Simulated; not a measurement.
# Phonons of GaAs (F-43m) against volume, part 2 of 3

Aim: how do the optical modes of GaAs (F-43m) move with volume?

DFT r2SCAN, scalar-relativistic, plane waves, PAW; PAW set soft_1.

So far. Step 3 (Tight relaxation): The forces vanish by symmetry and the pressure is 0.003 GPa, within the tolerances set. The cell now holds 22.73 Å³/atom.

### 4. Zone-centre response at rest

The modes at rest are the reference of the series, and the response to a field gives the dielectric tensor and the Born charges.

Contents of input.yaml:

```yaml
crystal:
  lattice:
    - [0.0, 2.8328940312, 2.8328940312]
    - [2.8328940312, 0.0, 2.8328940312]
    - [2.8328940312, 2.8328940312, 0.0]
  atoms:
    - { symbol: Ga, position: [0.0, 0.0, 0.0] }
    - { symbol: As, position: [0.75, 0.75, 0.75] }
kpoints:
  mp_grid: { grid: [16, 16, 16] }
hamiltonian:
  xc: r2scan
  pseudopotentials: { kind: paw, paw: { folder: soft_1 } }
scf:
  occupations: { method: fixed }
output:
  eigenvalues: true
phonons:
  method: dfpt
  dielectric: true
  rigid_motions: translations
```

Started as:

```bash
$ dft run input.yaml --threads 4 --pin off --max-ram 10240MiB --backend cpu --events-out ev --progress --plain --runs-dir out
```

Numbers of over 12 decimals in the logs are rounded to 6 here.

The log of the run:

```text
[...]
Crystal: 2 atoms, lattice volume = 45.470 Å³
Basis set: ecut = 500 eV, 1139 PW (Γ), exchange–correlation on 150×150×150 points (125 copies of the dense FFT grid, shifted against one another)
Bands: 18, of which v1, the nominal top of the filled ones, is band 14 counted from 1 (13 counted from 0)
Symmetry: 24 space group operations
k-points: 621 of 4096 (irreducible under 4 space group operations, time reversal used)
[...]
SCF iter   9: F=-8655.773799 eV  HF=-8655.773799 eV  |F-HF|=2.00e-11  |Δ(HF+E_count)|=  6.22e-10  Δρ=3.29e-7  dr2=3.62e-11  dr2_τ=4.83e-13  ethr=1.00e-12  ⟨swp⟩=8.0  Hψ=64901  notcnv=0
SCF 1 converged in 9 iterations: F = -8655.773799 eV  dr2 = 3.62e-11
[...]
DFPT response loops at Γ: preconditioner auto → none (the input reference at scf.mixing.eps_inf says where Resta's filter doesn't serve); β = 0.50; Broyden in place of MSR1
── the response to a field inside a basis, on 18×18×18 k-points: an SCF that follows is theirs, and a resumed run solves both again ──
Bands: 15, of which v1, the nominal top of the filled ones, is band 14 counted from 1 (13 counted from 0)
k-points: 570
[...]
Eigensolver: Dense (570 Hₖ)
SCF iter   1: F=—  HF=-8655.771695 eV  |F-HF|=—  |Δ(HF+E_count)|=         —  Δρ=7.39e-5  dr2=6.74e-7  dr2_τ=3.52e-7  ethr=1.00e-1
[...]
SCF iter   3: F=-8655.771698 eV  HF=-8655.771698 eV  |F-HF|=1.40e-7  |Δ(HF+E_count)|=   5.98e-7  Δρ=1.63e-5  dr2=3.19e-8  dr2_τ=4.99e-9  ethr=9.59e-10
SCF 1 converged in 3 iterations: F = -8655.771698 eV  dr2 = 3.19e-8
[...]
WARN: field response: ε∞ stands inside a basis, on 18×18×18 points; the force constants stand on the 16×16×16 k-mesh, whose period is 11.44 times the interband length at k = (0.0000, 0.0000, 0.0000), direct gap 0.968 eV, under 14: take them and everything formed from them as unconverged, and compare with a denser kpoints.mp_grid
SCF converged after 9 iterations
Free energy (F): -8655.773799 eV
[...]
Internal energy: -8655.773799 eV  (E = F + TS)
E sigma→0 (E₀):  -8655.773799 eV
Fermi energy:    7.589201 eV
[...]
--- Band table (eV; the first three rows and the last of 621) ---
  k-point 0: bands = [... 10 lower, -5.5680, 7.5892, 7.5892, 7.5892, 8.5572, 11.6415, 11.6415, 11.6415]
  k-point 1: bands = [... 10 lower, -5.5196, 6.8296, 7.5226, 7.5226, 9.1108, 11.7277, 11.7422, 11.7422]
  k-point 2: bands = [... 10 lower, -5.3771, 5.6826, 7.3494, 7.3494, 9.5471, 11.9998, 11.9998, 12.1552]
  k-point 620: bands = [... 10 lower, -2.9137, 0.8363, 3.9804, 4.1884, 12.5948, 12.6574, 13.4899, 14.0837]
--- Phonons (Γ-DFPT): 2 representative perturbations + reference, on 621 of 4096 k-points (Σ response iterations 11) ---
  k mesh reduced under 4 symmetry operations, with k and −k counted as one. Each operation leaves every solved perturbation unchanged. A smaller set is not considered because the functional reads the kinetic-energy density
  ASR residual: 2.896e-4 → 0.000e0 eV/Å²; symmetrization residual: 5.445e-6 eV/Å²
  ASR residual per site (eV/Å²): 2.90e-4 1.31e-4
  Γ frequencies (cm⁻¹): 0.00 0.00 0.00 265.11 265.11 265.11
  ε∞ (high-frequency dielectric tensor):
       11.597366     0.000000    -0.000000
        0.000000    11.597366     0.000000
       -0.000000     0.000000    11.597366
  ε⁰ (static dielectric tensor: ions relaxed, cell fixed):
       13.559786     0.000000    -0.000000
        0.000000    13.559786     0.000000
       -0.000000     0.000000    13.559786
  ε⁰ − ε∞ (ionic part):
        1.962420     0.000000     0.000000
        0.000000     1.962420     0.000000
        0.000000     0.000000     1.962420
  softest optical mode at Γ: 265.11 cm⁻¹; the repairs (sum rule, projections) moved no ω² at Γ by more than (1.12 cm⁻¹)²
  Born effective charges Z* (e; rows j = field, columns β = displacement):
    site 0:
         2.14538    0.00000   -0.00000
         0.00000    2.14538    0.00000
         0.00000    0.00000    2.14538
    site 1:
        -2.14538   -0.00000    0.00000
        -0.00000   -2.14538   -0.00000
        -0.00000   -0.00000   -2.14538
  Z* charge neutrality: 2.430e-4 e pre-enforcement
  solved inside a basis spanned on kpoints, on 18×18×18 k-points transformed towards the longest dipole: ε∞ is read to err by 3.4e-2, Z* by 1.6e-2 e (field_mesh: kpoints solves on kpoints); Z* is corrected for what the basis lacks
  optical modes at Γ without the LO–TO term, one row a degenerate level:
      ω (cm⁻¹)  modes    IR ((D/Å)²/amu)
        265.11      3             8.8209
  optical modes at Γ + LO–TO along q̂ = [1.0000, 0.0000, 0.0000]:
      ω (cm⁻¹)  modes    IR ((D/Å)²/amu)
        265.11      2             5.8806
        286.66      1             2.9403
  optical modes at Γ + LO–TO along q̂ = [0.0000, 1.0000, 0.0000]:
      ω (cm⁻¹)  modes    IR ((D/Å)²/amu)
        265.11      2             5.8806
        286.66      1             2.9403
  optical modes at Γ + LO–TO along q̂ = [0.0000, 0.0000, 1.0000]:
      ω (cm⁻¹)  modes    IR ((D/Å)²/amu)
        265.11      2             5.8806
        286.66      1             2.9403
```

Run time: 1.9 min. Hardware: 4 threads of AMD EPYC 9B45 (Zen 5), shared host; peak memory 3.4 GiB; 7.5 min of CPU time.

The column dr2 measures how far the density is from self-consistency, as an energy; F and HF (Harris–Foulkes) agree once it is small.

Numbers from this step:

```yaml
sum_rule_residual_before_enforcement: 2.90e-4 eV/Å²
miss_of_the_charge_sum_rule: 2.43e-4 e
estimated_error_of_the_dielectric_tensor: 0.03425
estimated_error_of_the_born_charges: 0.01582 e
point_group: -43m
highest_optical_mode_at_the_zone_centre_no_lo_to_term: 265.1 cm⁻¹
lowest_optical_zone_centre_mode: 265.1 cm⁻¹
mean_high_frequency_dielectric_constant: 11.60
largest_born_charge_third_of_the_trace: 2.145 e
mean_static_dielectric_constant: 13.56
top_of_the_zone_centre_spectrum_with_the_field: 286.7 cm⁻¹
```

Without the LO-TO term. Patterns of degenerate modes are one choice out of their space. The modes at Γ (shares of kinetic energy by element, %):

| mode | frequency (cm⁻¹) | symmetry | Ga % | As % |
| --- | --- | --- | --- | --- |
| 1 | 0.0 | acoustic | 48 | 52 |
| 2 | 0.0 | acoustic | 48 | 52 |
| 3 | 0.0 | acoustic | 48 | 52 |
| 4 | 265.1 | T2 | 52 | 48 |
| 5 | 265.1 | T2 | 52 | 48 |
| 6 | 265.1 | T2 | 52 | 48 |

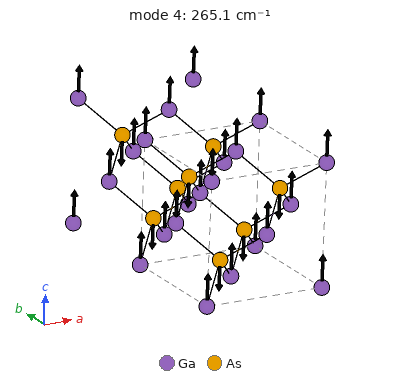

Displacement patterns of mode 4 at Γ; arrows are exaggerated. Bonds to atoms that aren't drawn are left out. 1×2×1 conventional cells are drawn. Some periodic images of atoms are drawn too.

Optical modes at the zone centre, without and with the macroscopic field of the longitudinal modes; each column is sorted by frequency, so a row need not hold one and the same mode. Modes with and without the field, by row:

| rank among optical modes | no field (cm⁻¹) | q along (1, 0, 0) (cm⁻¹) |
| --- | --- | --- |
| 1 | 265.1 | 265.1 |
| 2 | 265.1 | 265.1 |
| 3 | 265.1 | 286.7 |

Born charge (rows field, columns displacement) (e), principal values of the symmetric part by kind of site:

| atom | atoms with these values | low | middle | high | mean |
| --- | --- | --- | --- | --- | --- |
| Ga1 | 1 | 2.15 | 2.15 | 2.15 | 2.15 |
| As2 | 1 | -2.15 | -2.15 | -2.15 | -2.15 |

In full for Ga1:

```
2.15 0.00 0.00
0.00 2.15 0.00
0.00 0.00 2.15
```

High-frequency dielectric tensor:

```
11.60  0.00  0.00
 0.00 11.60  0.00
 0.00  0.00 11.60
```

Static dielectric tensor (ions relaxed, fixed cell):

```
13.56  0.00  0.00
 0.00 13.56  0.00
 0.00  0.00 13.56
```

Transverse modes. Infrared lines, with heights relative to the strongest:

| position (cm⁻¹) | label | relative intensity |
| --- | --- | --- |
| 265 | T2 | 100 |

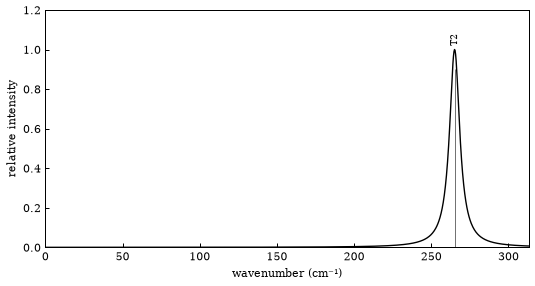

The infrared spectrum, broadened with Lorentzians of width 8 cm⁻¹; bars mark the lines.

Before it was imposed, the acoustic sum rule was missed by 2.9e-4 eV/Å² and the charge sum rule by 2.4e-4 e. Small misses are needed for a sound result but don't prove that mesh and cutoff are converged. The lowest optical mode is real, 265 cm⁻¹.

The log warns of the k mesh: “the force constants stand on the 16×16×16 k-mesh, whose period is 11.44 times the interband length at k = (0.0000, 0.0000, 0.0000), direct gap 0.968 eV, under 14: take them and everything formed from them as unconverged”. So the frequencies of this run count as unconverged too.

### 5. Ground state of a member: 1.06 times the volume at rest

The cell is set to 1.06 times the volume at rest; symmetry leaves nothing else free, so this is a single point.

input.yaml, the sections that differ from step 4:

```yaml
crystal:
  lattice:
    - [0.0, 2.8884550788, 2.8884550788]
    - [2.8884550788, 0.0, 2.8884550788]
    - [2.8884550788, 2.8884550788, 0.0]
  atoms:
    - { symbol: Ga, position: [0.0, 0.0, 0.0] }
    - { symbol: As, position: [0.75, 0.75, 0.75] }
scf:
  occupations: { method: gaussian, width: 0.02 }
output:
  forces: true
  stress: true
  eigenvalues: true
# kpoints, hamiltonian: as in step 4
# phonons: removed
```

The log of the run:

```text
[...]
Crystal: 2 atoms, lattice volume = 48.198 Å³
Basis set: ecut = 500 eV, 1243 PW (Γ), exchange–correlation on 120×120×120 points (64 copies of the dense FFT grid, shifted against one another)
Bands: 18, of which v1, the nominal top of the filled ones, is band 14 counted from 1 (13 counted from 0)
Symmetry: 24 space group operations
[...]
k-points: 145 of 4096 (time reversal used)
[...]
SCF iter   7: F=-8655.740734 eV  HF=-8655.740734 eV  |F-HF|=1.19e-8  |Δ(HF+E_count)|=   5.84e-7  Δρ=8.00e-6  dr2=2.04e-8  dr2_τ=7.67e-10  ethr=3.57e-10  ⟨swp⟩=6.2  Hψ=12310  notcnv=0
SCF 1 converged in 7 iterations: F = -8655.740734 eV  dr2 = 2.04e-8
[...]
SCF converged after 7 iterations
Free energy (F): -8655.740734 eV
[...]
Internal energy: -8655.740734 eV  (E = F + TS)
E sigma→0 (E₀):  -8655.740734 eV
Fermi energy:    7.093576 eV
[...]
--- Stress (GPa, compression-positive) ---
       -3.678811       0.000000      -0.000000
        0.000000      -3.678811       0.000000
       -0.000000       0.000000      -3.678811
  P = ⅓ Tr σ = -3.6788 GPa (-36.788 kbar)
--- Band table (eV; the first three rows and the last of 145) ---
  k-point 0: bands = [... 10 lower, -5.9068, 6.8389, 6.8389, 6.8389, 7.3474, 10.8696, 10.8696, 10.8696]
  k-point 1: bands = [... 10 lower, -5.8626, 6.0029, 6.7784, 6.7784, 8.0024, 10.9363, 10.9626, 10.9626]
  k-point 2: bands = [... 10 lower, -5.7322, 4.9054, 6.6201, 6.6201, 8.4864, 11.2025, 11.2025, 11.2830]
  k-point 144: bands = [... 10 lower, -3.5190, 0.3303, 3.4996, 3.7039, 11.5562, 11.8660, 12.5383, 13.2943]
```

Wall time 2.4 s (4 threads); peak memory 0.67 GiB.

Numbers from this step:

```yaml
pressure: -3.679 GPa
gap_on_the_k_mesh: 0.5085 eV
volume_per_atom: 24.10 Å³
```

The forces vanish by symmetry, at a pressure of -3.68 GPa.

### 6. Zone-centre modes of the member: 1.06 times the volume at rest

The zone-centre modes follow for 1.06 times the volume at rest, with the response to a field.

input.yaml: that of step 5 with these lines changed.

```diff
@@ -14,6 +14,8 @@
 scf:
-  occupations: { method: gaussian, width: 0.02 }
+  occupations: { method: fixed }
 output:
-  forces: true
-  stress: true
   eigenvalues: true
+phonons:
+  method: dfpt
+  dielectric: true
+  rigid_motions: translations
```

The log of the run:

```text
[...]
Crystal: 2 atoms, lattice volume = 48.198 Å³
Basis set: ecut = 500 eV, 1243 PW (Γ), exchange–correlation on 150×150×150 points (125 copies of the dense FFT grid, shifted against one another)
Bands: 18, of which v1, the nominal top of the filled ones, is band 14 counted from 1 (13 counted from 0)
Symmetry: 24 space group operations
k-points: 621 of 4096 (irreducible under 4 space group operations, time reversal used)
[...]
SCF iter   9: F=-8655.740734 eV  HF=-8655.740734 eV  |F-HF|=3.09e-11  |Δ(HF+E_count)|=  6.88e-10  Δρ=3.27e-7  dr2=3.60e-11  dr2_τ=5.07e-13  ethr=1.00e-12  ⟨swp⟩=8.5  Hψ=67677  notcnv=0
SCF 1 converged in 9 iterations: F = -8655.740734 eV  dr2 = 3.60e-11
[...]
Bands: 15, of which v1, the nominal top of the filled ones, is band 14 counted from 1 (13 counted from 0)
k-points: 570
[...]
Eigensolver: Dense (570 Hₖ)
SCF iter   1: F=—  HF=-8655.738957 eV  |F-HF|=—  |Δ(HF+E_count)|=         —  Δρ=6.79e-5  dr2=6.16e-7  dr2_τ=3.28e-7  ethr=1.00e-1
[...]
SCF iter   3: F=-8655.738960 eV  HF=-8655.738960 eV  |F-HF|=7.24e-8  |Δ(HF+E_count)|=   4.81e-7  Δρ=1.36e-5  dr2=2.94e-8  dr2_τ=3.10e-9  ethr=9.18e-10
SCF 1 converged in 3 iterations: F = -8655.738960 eV  dr2 = 2.94e-8
[...]
SCF converged after 9 iterations
Free energy (F): -8655.740734 eV
[...]
Internal energy: -8655.740734 eV  (E = F + TS)
E sigma→0 (E₀):  -8655.740734 eV
Fermi energy:    6.838835 eV
[...]
--- Band table (eV; the first three rows and the last of 621) ---
  k-point 0: bands = [... 10 lower, -5.9069, 6.8388, 6.8388, 6.8388, 7.3474, 10.8696, 10.8696, 10.8696]
  k-point 1: bands = [... 10 lower, -5.8627, 6.0029, 6.7784, 6.7784, 8.0024, 10.9363, 10.9626, 10.9626]
  k-point 2: bands = [... 10 lower, -5.7323, 4.9054, 6.6201, 6.6201, 8.4864, 11.2025, 11.2025, 11.2830]
  k-point 620: bands = [... 10 lower, -3.5190, 0.3304, 3.4995, 3.7039, 11.5562, 11.8660, 12.5384, 13.2943]
[...]
ASR residual: 3.289e-4 → 0.000e0 eV/Å²; symmetrization residual: 4.508e-6 eV/Å²
  ASR residual per site (eV/Å²): 3.29e-4 1.95e-4
  Γ frequencies (cm⁻¹): 0.00 0.00 0.00 246.77 246.77 246.77
  ε∞ (high-frequency dielectric tensor):
       12.884161     0.000000    -0.000000
        0.000000    12.884161     0.000000
       -0.000000     0.000000    12.884161
  ε⁰ (static dielectric tensor: ions relaxed, cell fixed):
       15.242915     0.000000    -0.000000
        0.000000    15.242915     0.000000
       -0.000000     0.000000    15.242915
  ε⁰ − ε∞ (ionic part):
        2.358755     0.000000    -0.000000
        0.000000     2.358755    -0.000000
       -0.000000    -0.000000     2.358755
[...]
Born effective charges Z* (e; rows j = field, columns β = displacement):
    site 0:
         2.25413    0.00000   -0.00000
        -0.00000    2.25413    0.00000
        -0.00000    0.00000    2.25413
    site 1:
        -2.25413   -0.00000    0.00000
         0.00000   -2.25413   -0.00000
         0.00000   -0.00000   -2.25413
  Z* charge neutrality: 1.697e-4 e pre-enforcement
[...]
optical modes at Γ without the LO–TO term, one row a degenerate level:
      ω (cm⁻¹)  modes    IR ((D/Å)²/amu)
        246.77      3             9.7378
  optical modes at Γ + LO–TO along q̂ = [1.0000, 0.0000, 0.0000]:
      ω (cm⁻¹)  modes    IR ((D/Å)²/amu)
        246.77      2             6.4919
        268.41      1             3.2459
  optical modes at Γ + LO–TO along q̂ = [0.0000, 1.0000, 0.0000]:
      ω (cm⁻¹)  modes    IR ((D/Å)²/amu)
        246.77      2             6.4919
        268.41      1             3.2459
  optical modes at Γ + LO–TO along q̂ = [0.0000, 0.0000, 1.0000]:
      ω (cm⁻¹)  modes    IR ((D/Å)²/amu)
        246.77      2             6.4919
        268.41      1             3.2459
```

Wall time 2 min (4 threads); peak memory 3.4 GiB.

This step gave:

```yaml
gap_on_the_k_mesh: 0.5086 eV
sum_rule_residual_before_enforcement: 3.29e-4 eV/Å²
miss_of_the_charge_sum_rule: 1.70e-4 e
estimated_error_of_the_dielectric_tensor: 0.03830
estimated_error_of_the_born_charges: 0.01585 e
highest_optical_mode_at_the_zone_centre_no_lo_to_term: 246.8 cm⁻¹
lowest_optical_zone_centre_mode: 246.8 cm⁻¹
mean_high_frequency_dielectric_constant: 12.88
largest_born_charge_third_of_the_trace: 2.254 e
mean_static_dielectric_constant: 15.24
top_of_the_zone_centre_spectrum_with_the_field: 268.4 cm⁻¹
```

Without the LO-TO term. Patterns of degenerate modes are one choice out of their space. The modes at Γ (shares of kinetic energy by element, %):

| mode | frequency (cm⁻¹) | symmetry | Ga % | As % |
| --- | --- | --- | --- | --- |
| 1 | 0.0 | acoustic | 48 | 52 |
| 2 | 0.0 | acoustic | 48 | 52 |
| 3 | 0.0 | acoustic | 48 | 52 |
| 4 | 246.8 | T2 | 52 | 48 |
| 5 | 246.8 | T2 | 52 | 48 |
| 6 | 246.8 | T2 | 52 | 48 |

Transverse modes. Lines of the infrared spectrum (strongest = 100):

| position (cm⁻¹) | label | relative intensity |
| --- | --- | --- |
| 247 | T2 | 100 |

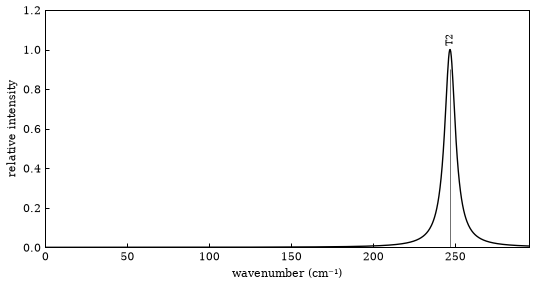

The infrared spectrum, broadened with Lorentzians of width 8 cm⁻¹; bars mark the lines.

The optical mode without the LO-TO term lies at 246.8 cm⁻¹.

The log warns of the k mesh: “the force constants stand on the 16×16×16 k-mesh, whose period is 9.76 times the interband length at k = (0.0000, 0.0000, 0.0000), direct gap 0.509 eV, under 14: take them and everything formed from them as unconverged”. So the frequencies of this run count as unconverged too.

### 7. Ground state of a member: 0.9 times the volume at rest

The cell is set to 0.9 times the volume at rest; symmetry leaves nothing else free, so this is a single point.

input.yaml, the sections that differ from step 6:

```yaml
crystal:
  lattice:
    - [0.0, 2.7351291148, 2.7351291148]
    - [2.7351291148, 0.0, 2.7351291148]
    - [2.7351291148, 2.7351291148, 0.0]
  atoms:
    - { symbol: Ga, position: [0.0, 0.0, 0.0] }
    - { symbol: As, position: [0.75, 0.75, 0.75] }
scf:
  occupations: { method: gaussian, width: 0.02 }
output:
  forces: true
  stress: true
  eigenvalues: true
# kpoints, hamiltonian: as in step 6
# phonons: removed
```

The log of the run:

```text
[...]
Crystal: 2 atoms, lattice volume = 40.923 Å³
Basis set: ecut = 500 eV, 1037 PW (Γ), exchange–correlation on 120×120×120 points (64 copies of the dense FFT grid, shifted against one another)
Bands: 18, of which v1, the nominal top of the filled ones, is band 14 counted from 1 (13 counted from 0)
Symmetry: 24 space group operations
[...]
--- Band table (eV; the first three rows and the last of 145) ---
  k-point 0: bands = [... 10 lower, -4.9155, 9.0737, 9.0737, 9.0737, 10.9143, 13.1419, 13.1419, 13.1419]
  k-point 1: bands = [... 10 lower, -4.8580, 8.3845, 8.9944, 8.9944, 11.3383, 13.2582, 13.2582, 13.2772]
  k-point 2: bands = [... 10 lower, -4.6897, 7.1619, 8.7903, 8.7903, 11.6154, 13.5516, 13.5516, 13.9074]
  k-point 144: bands = [... 10 lower, -1.7260, 1.8278, 4.9266, 5.1370, 14.2006, 14.5920, 15.3258, 15.6206]
[key lines of the parts left out:]
SCF converged after 8 iterations
Free energy (F): -8655.648930 eV
Fermi energy:    9.846631 eV
P = ⅓ Tr σ = 9.6937 GPa (96.937 kbar)
```

Wall time 2 s (4 threads); peak memory 0.63 GiB; 7.4 s of CPU time.

Numbers from this step:

* pressure: 9.694 GPa
* gap on the k-mesh: 1.546 eV
* volume per atom: 20.46 Å³

The forces vanish by symmetry, at a pressure of 9.69 GPa.

(Part 2 of 3 ends here.)

[Logs are printed without paths, hosts, clocks, repeated set-up lines and the standing remarks that a program may print on its own settings, such as how far it seeks lower states.]

[Hosts, paths, dates, database ids (printed as entryN), source tags and the programs' standing remarks are cut or masked in the printed files.]
